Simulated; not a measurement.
# NaPd3O4: from the listed structure to its properties, part 2 of 4

This session takes NaPd3O4 and sets out to relax cell and atoms and compute bands, density of states and charges.

DFT LDA, scalar-relativistic, plane waves, PAW.

**3. Coarse relaxation**

input.yaml, as its differences from that of step 2:

```diff
@@ -34 +34,6 @@
   eigenvalues: true
+relax:
+  adjacent_minimum: "off"
+  f_tol: 0.05
+  max_steps: 80
+  cell: { stress_tol: 0.5 }
```

Command:

```bash
$ dft run input.yaml --threads 4 --pin off --max-ram 10240MiB --backend cpu --events-out ev --progress --plain --runs-dir out
```

The log of the run:

```text
Warning: RAYON_NUM_THREADS=4 ignored (pool sized by the plan → 4); use --threads N
Engine: dft, aarch64-unknown-linux-gnu
[... 5 set-up lines as earlier in the session ...]
  exchange = slater_x
  correlation = pw_c
Crystal: 16 atoms, lattice volume = 182.204 Å³
Basis set: ecut = 420 eV, 3575 PW (Γ)
Bands: 105, of which v1, the nominal top of the filled ones, is band 87 counted from 1 (86 counted from 0)
[... 2 set-up lines as earlier in the session ...]
k-points: 10 of 64
Non-local potential: Na, projectors of the file, l = 0: 3, l = 1: 2, l = 2: 1
Non-local potential: Pd, projectors of the file, l = 0: 2, l = 1: 2, l = 2: 2, l = 3: 1
Non-local potential: O, projectors of the file, l = 0: 2, l = 1: 2, l = 2: 1
PAW form: soft (Blöchl's): semilocal exchange-correlation on the pseudo side does not see the compensation charge
PAW frozen core: Na, regenerated for the run's functional, and the local potential with it (the file was generated under x = pbe(κ = 0.804, μ = 0.2195149727645171), c = pbe(β = 0.06672455060314922))
PAW frozen core: Pd, regenerated for the run's functional, and the local potential with it (the file was generated under x = pbe(κ = 0.804, μ = 0.2195149727645171), c = pbe(β = 0.06672455060314922))
PAW frozen core: O, regenerated for the run's functional, and the local potential with it (the file was generated under x = pbe(κ = 0.804, μ = 0.2195149727645171), c = pbe(β = 0.06672455060314922))
PAW one-centre angular grid: Na, 110 points (default); XC on 64 Gauss nodes
PAW one-centre angular grid: Pd, 590 points (default); XC on 64 Gauss nodes
PAW one-centre angular grid: O, 110 points (default); XC on 64 Gauss nodes
Initial density: superposition of atomic densities (neutral atoms: chi_scale 0, normalization atom), corrected by the library's trained network
Initial wavefunctions: pseudopotential atomic-orbital guess
Functional: x = slater, c = lda
SCF iter   1: F=—  HF=-48435.978343 eV  |F-HF|=—  |Δ(HF+E_count)|=         —  Δρ=2.06e-2  dr2=4.60e-1  ethr=1.77e-3  ⟨swp⟩=5.2  Hψ=3768  notcnv=0  defer=25
preconditioner: auto → Kerker (q_TF=auto, 2.707 Å⁻¹)  [metal: Δε(μ)=0.047 eV  Ē_g=12.414 eV  σ=0.100 eV  W_gap=0.26  n_scr=56 (ndim 8)  ℏωp=30.4 eV  f_vac=0.004  D(μ)=7.38/eV (n_scr^D=56)]
SCF iter   2: F=—  HF=-48435.847701 eV  |F-HF|=—  |Δ(HF+E_count)|=   1.31e-1  Δρ=8.64e-3  dr2=9.69e-2  ethr=2.64e-4  ⟨swp⟩=3.0  Hψ=1933  notcnv=0  defer=95
SCF iter   3: F=—  HF=-48435.816007 eV  |F-HF|=—  |Δ(HF+E_count)|=   3.17e-2  Δρ=1.81e-3  dr2=6.96e-3  ethr=5.57e-5  ⟨swp⟩=2.0  Hψ=1456  notcnv=0  defer=95
SCF iter   4: F=—  HF=-48435.814321 eV  |F-HF|=—  |Δ(HF+E_count)|=   1.69e-3  Δρ=5.74e-4  dr2=1.36e-3  ethr=4.00e-6  ⟨swp⟩=2.3  Hψ=1334  notcnv=0  defer=95
SCF iter   5: F=—  HF=-48435.813855 eV  |F-HF|=—  |Δ(HF+E_count)|=   4.67e-4  Δρ=2.49e-4  dr2=3.02e-4  ethr=7.79e-7  ⟨swp⟩=2.0  Hψ=1393  notcnv=0  defer=95
SCF iter   6: F=—  HF=-48435.813711 eV  |F-HF|=—  |Δ(HF+E_count)|=   1.44e-4  Δρ=1.06e-4  dr2=2.74e-5  ethr=1.73e-7  ⟨swp⟩=2.3  Hψ=1536  notcnv=0  defer=95
SCF iter   7: F=—  HF=-48435.813716 eV  |F-HF|=—  |Δ(HF+E_count)|=   5.31e-6  Δρ=4.27e-5  dr2=2.67e-6  ethr=1.58e-8  ⟨swp⟩=2.0  Hψ=1556  notcnv=0  defer=95
SCF iter   8: F=—  HF=-48435.813716 eV  |F-HF|=—  |Δ(HF+E_count)|=   7.63e-7  Δρ=1.14e-5  dr2=1.55e-7  ethr=1.53e-9  ⟨swp⟩=2.0  Hψ=1545  notcnv=0  defer=95
SCF iter   9: F=-48435.813716 eV  HF=-48435.813716 eV  |F-HF|=3.30e-9  |Δ(HF+E_count)|=   2.55e-9  Δρ=2.71e-6  dr2=1.29e-8  ethr=5.75e-11  ⟨swp⟩=9.1  Hψ=3827  notcnv=0
SCF 1 converged in 9 iterations: F = -48435.813716 eV  dr2 = 1.29e-8
relax step   1: F+E_penalty+E_count = -48435.81371560 eV  Δ(F+E_penalty+E_count) = +0.000e0 eV  max|allowed force component| = 8.872e-18 eV/Å  Δτ_max = 0.0000 Å  P = -8.849 GPa  Ω = 182.204 Å³  (9 SCF iters, dr2 threshold 1.00e-7 eV, accepted)
Crystal: 16 atoms, lattice volume = 175.389 Å³
Basis set: ecut = 420 eV, 3407 PW (Γ)
Initial density: handed on by an earlier stage of this run
Initial wavefunctions: those handed on with the density
iter 1 solved again at ethr=8.11e-5 eV; its pass at ethr=3.10e-3 eV (dr2=1.41e-1 eV) is discarded
SCF iter   1: F=—  HF=-48436.108050 eV  |F-HF|=—  |Δ(HF+E_count)|=         —  Δρ=9.59e-3  dr2=1.43e-1  ethr=8.11e-5  ⟨swp⟩=2.1  Hψ=4075  notcnv=0
preconditioner: auto → Kerker (q_TF=auto, 2.725 Å⁻¹)  [metal: Δε(μ)=0.053 eV  Ē_g=12.784 eV  σ=0.100 eV  W_gap=0.29  n_scr=56 (ndim 8)  ℏωp=31.0 eV  f_vac=0.000  D(μ)=7.36/eV (n_scr^D=80)]
SCF iter   2: F=—  HF=-48436.085571 eV  |F-HF|=—  |Δ(HF+E_count)|=   2.25e-2  Δρ=4.29e-3  dr2=3.69e-2  ethr=8.11e-5  ⟨swp⟩=1.0  Hψ=1050  notcnv=0
SCF iter   3: F=—  HF=-48436.077881 eV  |F-HF|=—  |Δ(HF+E_count)|=   7.69e-3  Δρ=8.91e-4  dr2=2.49e-3  ethr=2.12e-5  ⟨swp⟩=2.3  Hψ=1326  notcnv=0
SCF iter   4: F=—  HF=-48436.076918 eV  |F-HF|=—  |Δ(HF+E_count)|=   9.63e-4  Δρ=3.09e-4  dr2=3.96e-4  ethr=1.43e-6  ⟨swp⟩=2.7  Hψ=1676  notcnv=0
SCF iter   5: F=—  HF=-48436.076754 eV  |F-HF|=—  |Δ(HF+E_count)|=   1.64e-4  Δρ=1.54e-4  dr2=6.29e-5  ethr=2.27e-7  ⟨swp⟩=2.2  Hψ=1454  notcnv=0
SCF iter   6: F=—  HF=-48436.076722 eV  |F-HF|=—  |Δ(HF+E_count)|=   3.17e-5  Δρ=5.05e-5  dr2=4.17e-6  ethr=3.61e-8  ⟨swp⟩=2.0  Hψ=1676  notcnv=0
SCF iter   7: F=-48436.076721 eV  HF=-48436.076721 eV  |F-HF|=4.08e-8  |Δ(HF+E_count)|=   8.02e-7  Δρ=1.20e-5  dr2=1.63e-7  ethr=9.20e-10  ⟨swp⟩=6.2  Hψ=3724  notcnv=0
SCF 2 converged in 7 iterations: F = -48436.076721 eV  dr2 = 1.63e-7
relax step   2: F+E_penalty+E_count = -48436.07672127 eV  Δ(F+E_penalty+E_count) = -2.630e-1 eV  max|allowed force component| = 2.238e-17 eV/Å  Δτ_max = 0.0000 Å  P = -1.704 GPa  Ω = 175.389 Å³  energy of the carried Pulay correction = +3.285e-2 eV  (7 SCF iters, dr2 threshold 1.60e-6 eV, accepted)
Crystal: 16 atoms, lattice volume = 173.838 Å³
iter 1 solved again at ethr=4.27e-6 eV; its pass at ethr=3.10e-3 eV (dr2=7.43e-3 eV) is discarded
SCF iter   1: F=—  HF=-48436.093669 eV  |F-HF|=—  |Δ(HF+E_count)|=         —  Δρ=2.28e-3  dr2=7.96e-3  ethr=4.27e-6  ⟨swp⟩=2.6  Hψ=4045  notcnv=0
preconditioner: auto → Kerker (q_TF=auto, 2.729 Å⁻¹)  [metal: Δε(μ)=0.019 eV  Ē_g=12.846 eV  σ=0.100 eV  W_gap=0.10  n_scr=56 (ndim 8)  ℏωp=31.1 eV  f_vac=0.000  D(μ)=7.81/eV (n_scr^D=80)]
SCF iter   2: F=—  HF=-48436.092421 eV  |F-HF|=—  |Δ(HF+E_count)|=   1.25e-3  Δρ=1.00e-3  dr2=1.98e-3  ethr=4.27e-6  ⟨swp⟩=1.0  Hψ=1050  notcnv=0
SCF iter   3: F=—  HF=-48436.091983 eV  |F-HF|=—  |Δ(HF+E_count)|=   4.38e-4  Δρ=2.08e-4  dr2=1.47e-4  ethr=1.14e-6  ⟨swp⟩=1.7  Hψ=1087  notcnv=0
SCF iter   4: F=—  HF=-48436.091929 eV  |F-HF|=—  |Δ(HF+E_count)|=   5.38e-5  Δρ=7.51e-5  dr2=2.13e-5  ethr=8.46e-8  ⟨swp⟩=2.4  Hψ=1546  notcnv=0
SCF iter   5: F=—  HF=-48436.091920 eV  |F-HF|=—  |Δ(HF+E_count)|=   9.30e-6  Δρ=3.75e-5  dr2=4.08e-6  ethr=1.22e-8  ⟨swp⟩=2.1  Hψ=1449  notcnv=0
SCF iter   6: F=-48436.091918 eV  HF=-48436.091918 eV  |F-HF|=5.81e-8  |Δ(HF+E_count)|=   2.26e-6  Δρ=1.23e-5  dr2=1.65e-7  ethr=9.20e-10  ⟨swp⟩=6.1  Hψ=3633  notcnv=0
SCF 3 converged in 6 iterations: F = -48436.091918 eV  dr2 = 1.65e-7
relax step   3: F+E_penalty+E_count = -48436.09191752 eV  Δ(F+E_penalty+E_count) = -1.520e-2 eV  max|allowed force component| = 2.209e-17 eV/Å  Δτ_max = 0.0000 Å  P = +0.161 GPa  Ω = 173.838 Å³  energy of the carried Pulay correction = +4.050e-2 eV  (6 SCF iters, dr2 threshold 1.60e-6 eV, accepted)
Initial wavefunctions: pseudopotential atomic-orbital guess (no wavefunctions were taken with the density)
iter 1 solved again at ethr=4.50e-8 eV; its pass at ethr=3.10e-3 eV (dr2=7.83e-5 eV) is discarded
SCF iter   1: F=—  HF=-48436.059124 eV  |F-HF|=—  |Δ(HF+E_count)|=         —  Δρ=4.06e-4  dr2=4.26e-5  ethr=4.50e-8  ⟨swp⟩=3.1  Hψ=6487  notcnv=0
preconditioner: auto → Kerker (q_TF=auto, 2.729 Å⁻¹)  [metal: Δε(μ)=0.058 eV  Ē_g=12.866 eV  σ=0.100 eV  W_gap=0.30  n_scr=56 (ndim 8)  ℏωp=31.1 eV  f_vac=0.000  D(μ)=8.02/eV (n_scr^D=80)]
SCF iter   2: F=—  HF=-48436.059123 eV  |F-HF|=—  |Δ(HF+E_count)|=   4.29e-7  Δρ=2.00e-4  dr2=8.33e-6  ethr=2.45e-8  ⟨swp⟩=2.0  Hψ=1553  notcnv=0
SCF iter   3: F=—  HF=-48436.059124 eV  |F-HF|=—  |Δ(HF+E_count)|=   5.98e-7  Δρ=2.97e-5  dr2=5.02e-7  ethr=4.79e-9  ⟨swp⟩=2.0  Hψ=1597  notcnv=0
iter 4 did not close the SCF: its close was put off for the readings that it lacked (scf_convergence_deferred on its scf_iter line)
SCF iter   4: F=-48436.059124 eV  HF=-48436.059124 eV  |F-HF|=6.44e-9  |Δ(HF+E_count)|=   4.69e-9  Δρ=2.38e-6  dr2=1.01e-8  ethr=2.89e-10  ⟨swp⟩=1.3  Hψ=1068  notcnv=0
iter 5 did not close the SCF: its close was put off for the readings that it lacked (scf_convergence_deferred on its scf_iter line)
SCF iter   5: F=-48436.059124 eV  HF=-48436.059124 eV  |F-HF|=2.51e-9  |Δ(HF+E_count)|=   3.00e-9  Δρ=8.86e-7  dr2=3.24e-9  ethr=5.82e-12  ⟨swp⟩=2.2  Hψ=1559  notcnv=0
SCF iter   6: F=-48436.059124 eV  HF=-48436.059124 eV  |F-HF|=4.87e-10  |Δ(HF+E_count)|=   1.14e-9  Δρ=4.10e-7  dr2=6.56e-10  ethr=1.86e-12  ⟨swp⟩=2.1  Hψ=2905  notcnv=0
SCF 4 converged in 6 iterations: F = -48436.059124 eV  dr2 = 6.56e-10
relax step   4: F+E_penalty+E_count = -48436.05912400 eV  Δ(F+E_penalty+E_count) = +3.279e-2 eV  max|allowed force component| = 2.410e-17 eV/Å  Δτ_max = 0.0000 Å  P = -0.128 GPa  Ω = 173.838 Å³  stress off target by 1.28e-1 GPa  SCF on the basis re-selected at this cell (its energy is not comparable with the rows above)  (6 SCF iters)
basis re-selected at this cell: Δ(F+E_penalty+E_count) = +3.279e-2 eV, ΔP = -0.289 GPa vs the last step (what re-selecting the basis moved, of the pressure what is left beyond the Pulay correction that the steps carried, after the strain that the cell walked since its last selection, with what the two solves' SCF thresholds leave and, on support functions, any second-order correction that the steps lacked; it is no measure of the basis error at this ecutwfc). This SCF's stress stands 1.28e-1 GPa from its target on what of the cell is left free (relax.cell.stress_tol is 5.00e-1 GPa) and its largest allowed force component is 2.41e-17 eV/Å (relax.f_tol is 5.00e-2 eV/Å): within both
SCF converged after 6 iterations
Free energy (F): -48436.059124 eV
Harris-Foulkes:  -48436.059124 eV  (|F-HF|=4.87e-10)
Internal energy: -48436.019057 eV  (E = F + TS)
E sigma→0 (E₀):  -48436.039090 eV
Entropy (-TS):   -0.040067 eV (-2.504 meV/atom)
Fermi energy:    13.032711 eV
--- Per-component energies (eV) ---
  E_band       = -1640.803438
  E_kinetic    = 4702.799015
  E_local      = -16831.534777  (includes V_loc(G=0)·N_el)
  E_nonlocal   = 1970.297733
  E_hartree    = 6488.366143
  E_xc         = -1659.041263
  E_vxc        = -2108.769090  (∫ρ·V_xc dr)
  E_paw        = -23393.829935  (= ΣΔE_a)
  E_vpaw       = -2350.349770  (= ΣTr[D̂ρ^β])
  E_aug_tail   = 0.021220  (compensation charges beyond the density's cutoff)
  E_ewald      = -19718.238747
  E_core_change = 5.141555  (= ΣΔE_core)
  E_smearing   = -0.040067  (= −TS)
  E_closure    = 0.000000  (closes the sum)
  Σ components = -48436.059124   (vs F -48436.059124, Δ=0.00e0)
--- Forces (eV/Å), atoms counted from 1 ---
  atom   1  Na    -0.00000000    -0.00000000    -0.00000000
  atom   2  Na     0.00000000     0.00000000    -0.00000000
  atom   3  Pd    -0.00000000    -0.00000000     0.00000000
  atom   4  Pd     0.00000000     0.00000000    -0.00000000
  atom   5  Pd    -0.00000000    -0.00000000     0.00000000
  atom   6  Pd     0.00000000     0.00000000    -0.00000000
  atom   7  Pd     0.00000000     0.00000000     0.00000000
  atom   8  Pd    -0.00000000    -0.00000000    -0.00000000
  atom   9  O     -0.00000000     0.00000000     0.00000000
  atom  10  O     -0.00000000     0.00000000    -0.00000000
  atom  11  O      0.00000000    -0.00000000     0.00000000
  atom  12  O      0.00000000    -0.00000000     0.00000000
  atom  13  O     -0.00000000     0.00000000    -0.00000000
  atom  14  O      0.00000000    -0.00000000     0.00000000
  atom  15  O     -0.00000000     0.00000000    -0.00000000
  atom  16  O      0.00000000    -0.00000000     0.00000000
  max |Σ_I F_I| component: 6.58e-18 eV/Å
--- Stress (GPa, compression-positive) ---
       -0.127904      -0.000000      -0.000000
       -0.000000      -0.127904       0.000000
       -0.000000       0.000000      -0.127904
  P = ⅓ Tr σ = -0.1279 GPa (-1.279 kbar)
--- Band table (eV; the first three rows and the last of 10) ---
  k-point 0: bands = ["-71.7061", "-71.7034", "-71.7034", "-71.6899", "-71.6899", "-71.6899", "-37.6748", "-37.6748", "-37.6748", "-37.6486", "-37.6486", "-37.6486", "-37.6415", "-37.6415", "-37.6415", "-37.6348", "-37.6348", "-37.6348", "-37.2203", "-37.2203", "-37.2114", "-37.0366", "-37.0366", "-37.0366", "-36.0560", "-36.0556", "-8.6611", "-8.6611", "-8.6611", "-8.6129", "-8.6129", "-8.6129", "-6.0321", "-4.9754", "-4.9754", "-4.9754", "-4.9300", "-4.7242", "-4.7242", "-4.7242", "5.6839", "5.6839", "6.3263", "6.3588", "6.3588", "6.4017", "6.4017", "6.4017", "6.9574", "6.9574", "6.9574", "7.0532", "7.0532", "7.0532", "8.7043", "8.7946", "8.7946", "8.8733", "8.8733", "8.8733", "10.0260", "10.0260", "10.0260", "10.0956", "10.0956", "10.0956", "10.4715", "10.4715", "10.4715", "10.5462", "10.5462", "10.5462", "10.7452", "10.7452", "11.2758", "11.2758", "11.2758", "11.7918", "12.6288", "12.6288", "12.6288", "12.6498", "12.6498", "12.6498", "12.7643", "12.9679", "13.6967", "13.6967", "13.6967", "15.8208", "15.8208", "15.8208", "16.4314", "16.4314", "16.6176", "17.0906", "17.0906", "20.3540", "20.4962", "20.4962", "20.4962", "21.6440", "21.9447", "21.9447", "25.6344"]
  k-point 1: bands = ["-71.7054", "-71.7037", "-71.7018", "-71.6920", "-71.6899", "-71.6899", "-37.6754", "-37.6754", "-37.6701", "-37.6499", "-37.6499", "-37.6466", "-37.6465", "-37.6383", "-37.6383", "-37.6368", "-37.6361", "-37.6361", "-37.2194", "-37.2158", "-37.1905", "-37.0633", "-37.0366", "-37.0366", "-36.0558", "-36.0556", "-8.6572", "-8.6536", "-8.6536", "-8.6237", "-8.6194", "-8.6194", "-5.8889", "-5.1452", "-5.0581", "-5.0581", "-4.9002", "-4.7548", "-4.6362", "-4.6362", "5.7093", "5.8203", "6.1865", "6.2195", "6.2195", "6.2603", "6.3720", "6.7154", "6.8898", "6.8898", "6.9437", "7.5003", "7.7490", "7.7490", "8.2964", "8.2964", "8.5801", "8.7451", "8.7859", "8.7959", "9.7214", "9.7214", "9.9781", "10.1064", "10.1064", "10.1139", "10.1571", "10.4674", "10.4936", "10.4936", "10.7821", "10.8631", "10.8631", "11.0098", "11.0586", "11.5786", "11.5786", "11.8827", "12.2031", "12.4342", "12.4342", "12.5382", "12.5988", "12.6380", "12.6380", "12.9269", "13.4491", "13.6265", "13.6265", "15.3595", "15.7222", "15.7222", "16.4720", "16.4785", "17.1361", "17.5584", "17.9861", "19.3373", "20.7353", "21.0464", "21.0464", "21.6594", "22.0359", "22.6212", "24.4824"]
  k-point 2: bands = ["-71.7044", "-71.7044", "-71.6970", "-71.6970", "-71.6899", "-71.6899", "-37.6761", "-37.6761", "-37.6584", "-37.6584", "-37.6500", "-37.6500", "-37.6417", "-37.6417", "-37.6381", "-37.6381", "-37.6356", "-37.6356", "-37.2173", "-37.2173", "-37.1273", "-37.1273", "-37.0366", "-37.0366", "-36.0556", "-36.0556", "-8.6438", "-8.6438", "-8.6382", "-8.6382", "-8.6338", "-8.6338", "-5.5302", "-5.5302", "-5.1153", "-5.1153", "-4.8279", "-4.8279", "-4.5738", "-4.5738", "5.7699", "5.7699", "6.0656", "6.0656", "6.1285", "6.1285", "6.8482", "6.8482", "7.3487", "7.3487", "7.4684", "7.4684", "7.4723", "7.4723", "8.2335", "8.2335", "8.5481", "8.5481", "8.8124", "8.8124", "9.2764", "9.2764", "9.7210", "9.7210", "10.1921", "10.1921", "10.5342", "10.5342", "10.6904", "10.6904", "10.8949", "10.8949", "10.9778", "10.9778", "11.2094", "11.2094", "11.8319", "11.8319", "11.9905", "11.9905", "12.3941", "12.3941", "12.5115", "12.5115", "12.7179", "12.7179", "13.4925", "13.4925", "14.3887", "14.3887", "15.6321", "15.6321", "16.5146", "16.5146", "18.1885", "18.1885", "18.3950", "18.3950", "20.9500", "20.9500", "21.8850", "21.8850", "22.8392", "22.8392", "23.4048"]
  k-point 9: bands = ["-71.6971", "-71.6971", "-71.6971", "-71.6971", "-71.6971", "-71.6971", "-37.6724", "-37.6724", "-37.6500", "-37.6500", "-37.6500", "-37.6500", "-37.6500", "-37.6500", "-37.6389", "-37.6389", "-37.6389", "-37.6389", "-37.1273", "-37.1273", "-37.1273", "-37.1273", "-37.1273", "-37.1273", "-36.0554", "-36.0554", "-8.6400", "-8.6400", "-8.6400", "-8.6400", "-8.6400", "-8.6400", "-5.1449", "-5.1449", "-5.1449", "-5.1449", "-5.1449", "-5.1449", "-4.6499", "-4.6499", "5.8304", "5.8304", "5.8304", "5.8304", "5.8304", "5.8304", "7.9413", "7.9413", "7.9413", "7.9413", "7.9413", "7.9413", "8.3223", "8.3223", "8.3223", "8.3223", "8.4698", "8.4698", "8.6068", "8.6068", "8.6068", "8.6068", "8.6068", "8.6068", "10.2620", "10.2620", "10.2620", "10.2620", "10.2620", "10.2620", "11.5037", "11.5037", "11.5037", "11.5037", "11.5037", "11.5037", "11.5589", "11.5589", "11.5589", "11.5589", "12.2831", "12.2831", "12.3227", "12.3227", "12.3227", "12.3227", "12.3227", "12.3227", "14.9814", "14.9814", "14.9814", "14.9814", "14.9814", "14.9814", "20.0750", "20.0750", "20.0750", "20.0750", "20.0750", "20.0750", "21.6746", "21.6746", "25.3249", "25.3249", "25.3249"]
--- Relaxed structure (3 steps of the walk, 3 accepted, 1 SCFs on fresh bases) ---
  F+E_penalty+E_count = -48436.05912400 eV   max|allowed force component| = 2.410e-17 eV/Å   (the final SCF, on the basis selected at the relaxed cell)
  cell:  # Å, volume = 173.8380 Å³
    - [5.58103656520316, 8.9876730738071e-34, -1.2839532962581572e-34]
    - [1.412348625883973e-33, 5.58103656520316, -1.4444474582904269e-34]
    - [6.4197664812907865e-34, -1.1234591342258874e-34, 5.58103656520316]
  atoms:
    - { symbol: Na, position: [0.5, 0.5, 0.5] }
    - { symbol: Na, position: [3.5511381578185045e-34, -2.6044605169716767e-35, 2.409669296800735e-35] }
    - { symbol: Pd, position: [0.75, -6.399772598945115e-35, 0.5] }
    - { symbol: Pd, position: [5.352363192526643e-35, 0.5, 0.25] }
    - { symbol: Pd, position: [6.201663798282938e-35, 0.5, 0.75] }
    - { symbol: Pd, position: [0.25, -1.5870691663261164e-35, 0.5] }
    - { symbol: Pd, position: [0.5, 0.75, -1.270633328143206e-35] }
    - { symbol: Pd, position: [0.5, 0.25, -1.6245085805416614e-35] }
    - { symbol: O, position: [0.75, 0.25, 0.25] }
    - { symbol: O, position: [0.25, 0.25, 0.75] }
    - { symbol: O, position: [0.25, 0.75, 0.25] }
    - { symbol: O, position: [0.75, 0.75, 0.75] }
    - { symbol: O, position: [0.25, 0.25, 0.25] }
    - { symbol: O, position: [0.75, 0.75, 0.25] }
    - { symbol: O, position: [0.75, 0.25, 0.75] }
    - { symbol: O, position: [0.25, 0.75, 0.75] }
```

It took 26 s on 4 threads of Arm Neoverse N1, shared host; peak memory 0.71 GiB.

Step by step:

| step | E - E(step 1) (eV/cell) | largest force component (eV/Å) | pressure (GPa) | volume (Å³) |
| --- | --- | --- | --- | --- |
| 1 | 0.0000 | 0.0000 | -8.85 | 182.20 |
| 2 | -0.2630 | 0.0000 | -1.70 | 175.39 |
| 3 | -0.2782 | 0.0000 | 0.16 | 173.84 |
| 4 | -0.2454 | 0.0000 | -0.13 | 173.84 |

Step 1 is the start. Step 4 repeats the geometry before it on a plane-wave basis chosen anew for that cell, so its energy need not be comparable with the rows above.

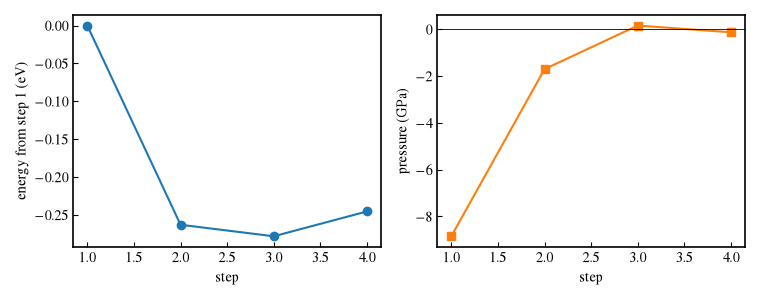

Energy and pressure along the relaxation.

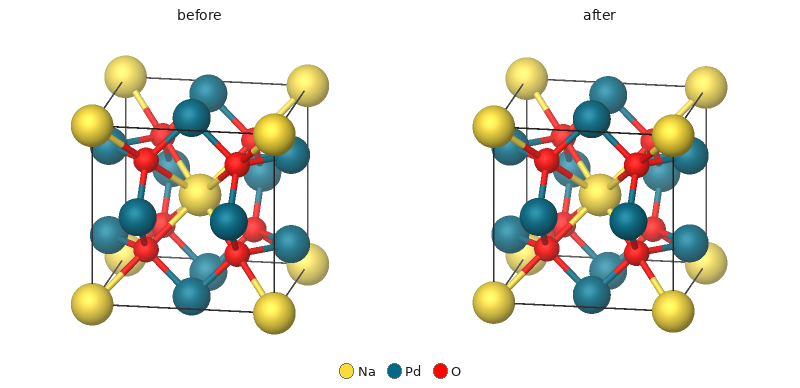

The structure before (left) and after (right) the relaxation, drawn at the same scale.

|  | before | after | change |
| --- | --- | --- | --- |
| a (Å) | 5.669 | 5.581 | -1.6 % |
| b (Å) | 5.669 | 5.581 | -1.6 % |
| c (Å) | 5.669 | 5.581 | -1.6 % |
| volume (Å³/atom) | 11.39 | 10.86 | -4.6 % |
| shortest distance (Å) | 2.004 | 1.973 | -1.6 % |
| space group (0.01 Å) | Pm-3n | Pm-3n | same |

Forces and stress were held to the start's 48 operations: a distortion of lower symmetry was not tested.

(Part 2 of 4 ends here.)
